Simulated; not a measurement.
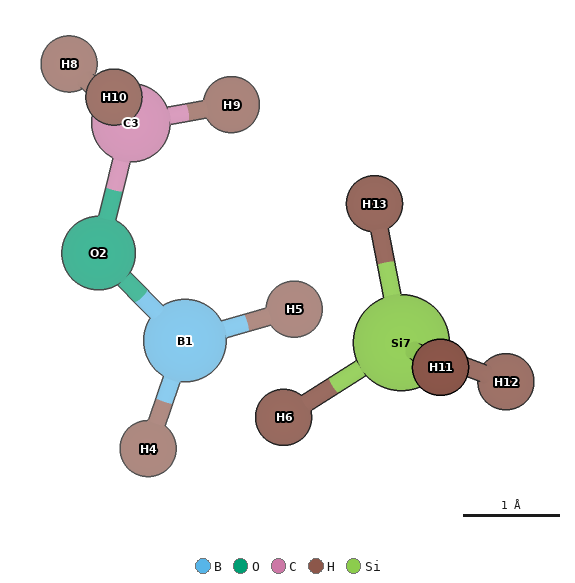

Figure 1. The structure (ball-and-stick view, seen at a tilt; atoms are numbered from 1 in the order of the input).

# Single-point calculation, with input and output: CH9BOSi

CH9BOSi, computed with RKS PBE0-D4/def2-TZVPP.

The geometry is the reactant side of a reaction. The reaction was set up to form B1–Si7 and O2–H6 and to break B1–O2 and H6–Si7 (atoms counted from 1 in the order of the input); sticks are drawn by distance alone. The geometry comes from this level: PBE0-D4/def2-TZVP.

What the program printed:
```
Functional definition: PBE0
  name "PBE0"
  cite "Adamo & Barone, J. Chem. Phys. 110, 6158 (1999) doi:10.1063/1.478522"
  cite "Perdew, Burke & Ernzerhof, Phys. Rev. Lett. 77, 3865 (1996) doi:10.1103/PhysRevLett.77.3865"
  parent pbe
  parameter a = 0.25
  parameter kappa = 0.804
  parameter beta = 0.06672455060314922
  exchange = (1 - a)*pbe_x(kappa = kappa, mu = beta*pi^2/3) + a*exact_x
  correlation = pbe_c(beta = beta)
1322 factors; their error is unknown
mean field evaluation 1: about -11774.1516 eV, gradient 4.5e1 eV
mean field evaluation 2: about -11770.5012 eV, gradient 6.4e1 eV
mean field evaluation 4: about -11778.3267 eV, gradient 2.7e0 eV
mean field evaluation 8: about -11778.3406 eV, gradient 1.9e-2 eV
mean field evaluation 16: about -11778.3523 eV, gradient 4.8e-5 eV
mean field -11778.35234811 eV, -432.8464651393 hartree, gradient 4.8e-5 eV, S^2 0.000000; 0 other end points of the search recorded, 0 dependent functions left out
reference -11778.35238663 eV, -432.8464665548 hartree; 21, 21 occupied and 240, 240 virtual orbitals, 1322 factors
Total energy: -11778.51710499 eV, -432.8525198428 hartree
```

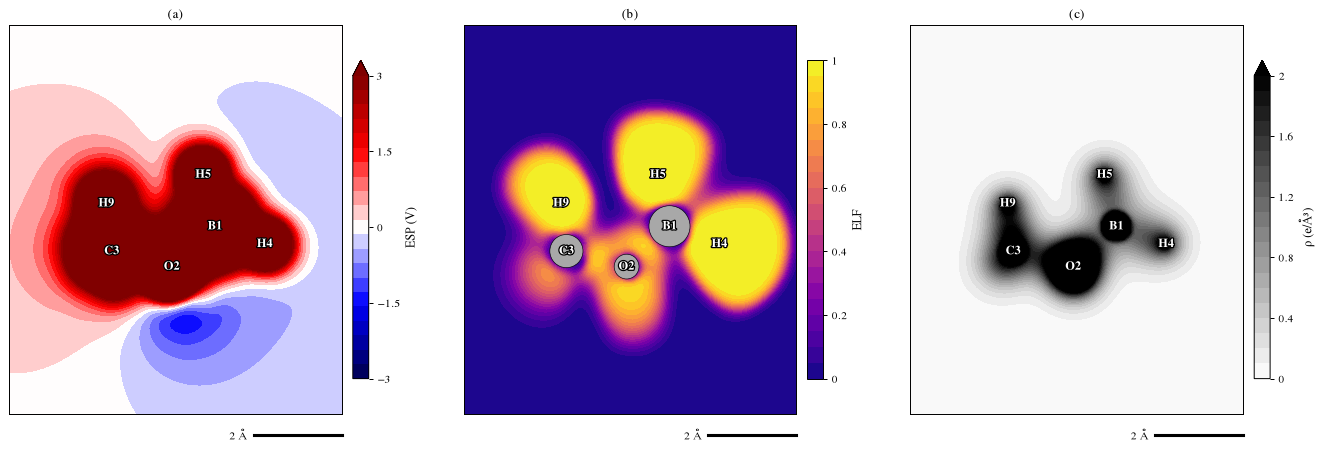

Figure 2. (a) molecular electrostatic potential; (b) electron localisation function; (c) electron density on the plane of atoms H4, B1 and H5. Grey discs, where drawn, cover atomic cores. The section cuts through B, O, C and H sites. C–H (1.09 Å): ρ is about 2.1 e/Å³ halfway; the ELF climbs to about 1 towards the hydrogen, as it does in any bond to H; a covalent bond by its length. B–H (1.20 Å): ρ at the midpoint is about 1.3 e/Å³; the ELF climbs to about 1 towards the hydrogen; a covalent bond by its length.

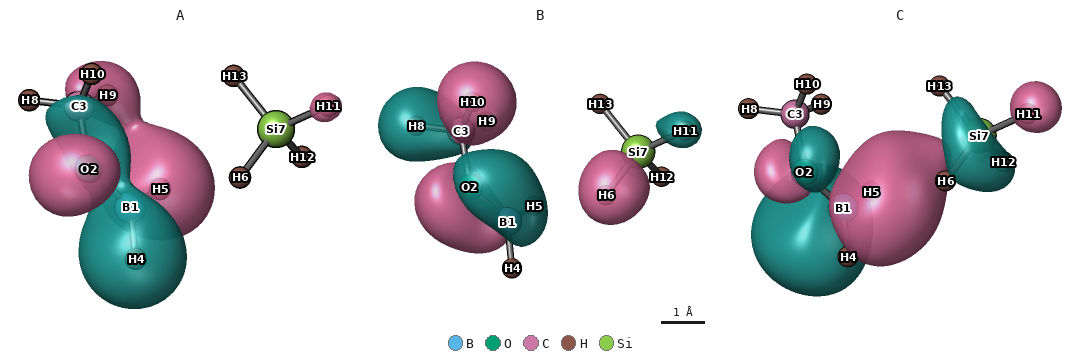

Figure 3. Three frontier orbitals at ±0.08 Å⁻³ᐟ² (teal and pink are the two phases). B is the HOMO−1 (−9.29 eV). By Hirshfeld shares it lies mainly on O2 (45 %), C3 (15 %), B1 (10 %) and H10 (10 %). A is the HOMO (−8.60 eV). It lies mainly on O2 (30 %), B1 (25 %), H5 (20 %) and H4 (15 %). C is the LUMO (−0.40 eV). It lies mainly on B1 (50 %), O2 (15 %) and Si7 (10 %). The HOMO–LUMO gap is 8.20 eV between the orbital energies.

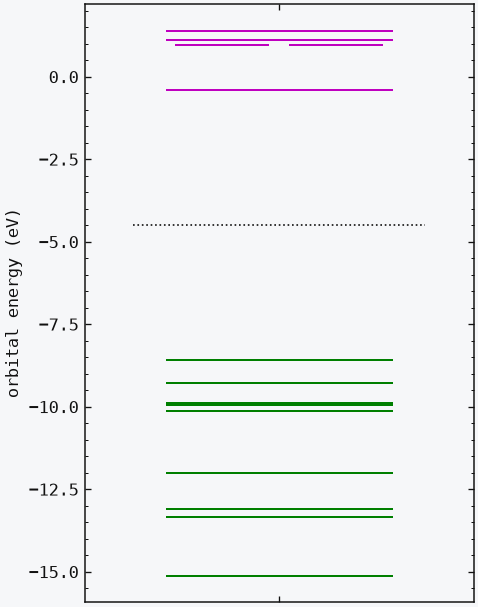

Figure 4. Orbital energies near the frontier; the dotted line parts filled from empty levels, and levels within 0.02 eV of each other stand side by side. Highest filled −8.60 eV, lowest empty −0.40 eV, 8.20 eV apart.

This output came from the following input.

Input file:
```yaml
crystal:
  periodic: [false, false, false]
  atoms:
    - {symbol: B, position_ang: [-0.801046, 0.514101, 1.332812]}
    - {symbol: O, position_ang: [0.317198, 1.249078, 1.294532]}
    - {symbol: C, position_ang: [0.732289, 1.931618, 0.128859]}
    - {symbol: H, position_ang: [-1.062593, -0.028234, 2.366465]}
    - {symbol: H, position_ang: [-1.504188, 0.430055, 0.357607]}
    - {symbol: H, position_ang: [0.161642, -1.955256, 0.469265]}
    - {symbol: Si, position_ang: [-0.050311, -2.087180, -0.995417]}
    - {symbol: H, position_ang: [0.843371, 2.991912, 0.363231]}
    - {symbol: H, position_ang: [0.009097, 1.808776, -0.682300]}
    - {symbol: H, position_ang: [1.700915, 1.537866, -0.185665]}
    - {symbol: H, position_ang: [0.669755, -3.289412, -1.487379]}
    - {symbol: H, position_ang: [-1.500032, -2.220526, -1.281038]}
    - {symbol: H, position_ang: [0.483904, -0.882797, -1.680973]}
basis:
  gaussian: {orbitals: def2-TZVPP}
hamiltonian: {xc: pbe0, dispersion: d4}
output: {orbitals: {seedname: orbitals}}
```

Command:
```bash
dft run in.yaml --threads 4 --pin off --events-out ev --progress --plain --max-ram 9574MiB
```

Results in brief:

| quantity | value |
| --- | --- |
| outcome | converged |
| total energy | −11778.5171 eV |
| mean-field energy | −11778.3524 eV |
| dispersion energy | −0.1647 eV |
| SCF solution under orbital rotations | stable |
| HOMO | −8.60 eV |
| LUMO | −0.40 eV |
| hardware | 4 threads of Arm Neoverse V1, 23 GiB of memory available, shared host |
| wall time | 2.7 s (CPU time 9.9 s) |
| peak memory | 0.56 GiB |
